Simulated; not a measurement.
# How liquid Mg44Si45Fe11 (at. %) changes with temperature

How do cells made at different temperatures differ in energy, pressure, forces and cost?

Computed with an electronic-structure code: Kohn-Sham DFT, PBEsol, PAW (set soft_2). Every run is a single point, with the atoms held where the recipe put them (cutoff of the plane-wave runs 420 eV, gaussian smearing of 0.05 eV, spin polarised).

First member: 62 atoms (27 Mg, 28 Si, 7 Fe) placed at random at 2.32 g/cm³, melted at 2000 K for 10 ps at fixed volume with the MEAM Al-Si-Mg-Cu-Fe potential (Jelinek et al., Phys. Rev. B 85, 245102 (2012)). Snapshot at the end of a hold of 10 ps at 1280 K and zero pressure.

Last member: 62 atoms (27 Mg, 28 Si, 7 Fe) placed at random at 2.32 g/cm³, melted at 2000 K for 10 ps at fixed volume with the MEAM Al-Si-Mg-Cu-Fe potential (Jelinek et al., Phys. Rev. B 85, 245102 (2012)). Snapshot at the end of a hold of 10 ps at 1800 K and zero pressure.

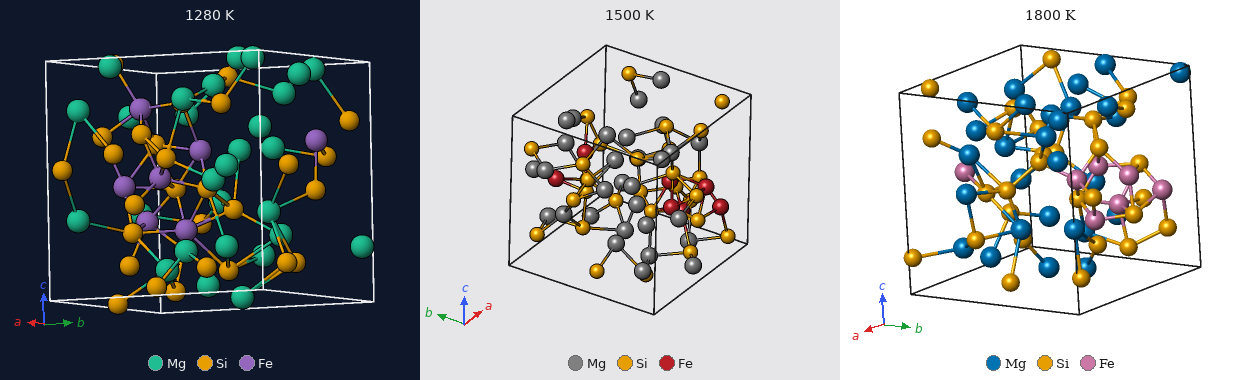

Three members of the series, labelled by temperature. Bonds to atoms that aren't drawn are left out. Some periodic images of atoms are drawn too.

The members:

```tsv
temperature (K)	reduced formula	atoms	valence electrons	k-mesh	basis	density (g/cm³)
1280	Mg27Fe7Si28	62	494	1×1×1	plane waves	2.01
1400	Mg27Fe7Si28	62	494	1×1×1	plane waves	1.89
1500	Mg27Fe7Si28	62	494	1×1×1	plane waves	2.05
1650	Mg27Fe7Si28	62	494	1×1×1	plane waves	1.68
1800	Mg27Fe7Si28	62	494	1×1×1	plane waves	2.00
```

Each cell is one sample from a classical run, so sample-to-sample scatter enters every column; pressures lack the kinetic term.

The input of the first member, without its atom lines; other members have their own cell and atoms, and may differ in mesh, basis and outputs:

```yaml
crystal:
  lattice:
    - [11.47776, 0.0, 0.0]
    - [0.0, 11.47776, 0.0]
    - [0.0, 0.0, 11.47776]
  atoms:
    [... 62 lines ...]
magnetization:
  spin_polarized: true
kpoints:
  mp_grid: { grid: [1, 1, 1] }
hamiltonian:
  xc: pbesol
scf:
  occupations: { method: gaussian, width: 0.05 }
  lower_state_search: "off"
output:
  forces: true
  stress: true
  populations: true
  dos:
    method: { smearing: { sigma: 0.15 } }
    de: 0.1
    projected: { site_lists: { Fe: [Fe], Mg: [Mg], Si: [Si] } }
  eigenvalues: true
  write_density: true
  write_potential: true
  volumetric_format: npy
```

Results:

```tsv
temperature (K)	energy less the first member's (meV/atom)	pressure (GPa)	r.m.s. force (eV/Å)	moment (μB)
1280	0.0	-5.86	0.553	10.3
1400	93.3	-5.36	0.695	11.6
1500	-16.2	-4.00	0.605	10.5
1650	147.2	-5.28	0.546	12.3
1800	69.7	-3.58	0.783	11.5
```

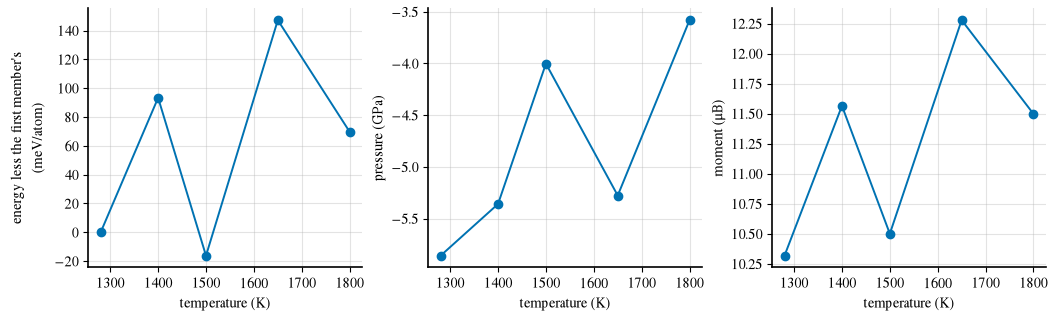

Results against temperature.

Cost on 8 threads of Arm Neoverse V1, shared host:

```tsv
temperature (K)	atoms	basis	k-mesh	SCF cycles	time	host memory (GiB)
1280	62	plane waves	1×1×1	71	67 s	2.8
1400	62	plane waves	1×1×1	63	66 s	2.9
1500	62	plane waves	1×1×1	57	57 s	2.7
1650	62	plane waves	1×1×1	64	76 s	3.4
1800	62	plane waves	1×1×1	54	53 s	2.8
```

Times include the outputs that each run asked for, on hosts shared with other jobs.

**Reading.** The energy against the first member is lowest at 1500 K (-16.2 meV/atom) and highest at 1650 K (147.2 meV/atom), with no steady trend; each member is a single configuration. The density spans 1.68 to 2.05 g/cm³, so the columns mix its effect with that of the temperature. The pressure is lowest at 1280 K (-5.9 GPa) and highest at 1800 K (-3.6 GPa), rising overall but not at every step. The r.m.s. force lies between 0.55 and 0.78 eV/Å, with no steady trend. All of the 5 members have partly filled levels at the Fermi energy, where the frontier levels stand at most 0.057 eV apart and the tails of the smearing reach across.

Caveats: In the spin-polarised runs the search for a state of lower energy was switched off. The starting topology of bonds comes from the classical model, and needn't be the one that DFT or experiment would give. The moments were started parallel, whereas the real liquid is a paramagnet at this temperature. The cells aren't relaxed by DFT, which could reorder their energies. The starting order of the moments was set by the recipe and needn't be the real material's.

[Logs are printed without paths, hosts, clocks, repeated set-up lines and the standing remarks that a program may print on its own settings, such as how far it seeks lower states.]

[Hosts, paths, dates, database ids (printed as entryN), source tags and the programs' standing remarks are cut or masked in the printed files.]
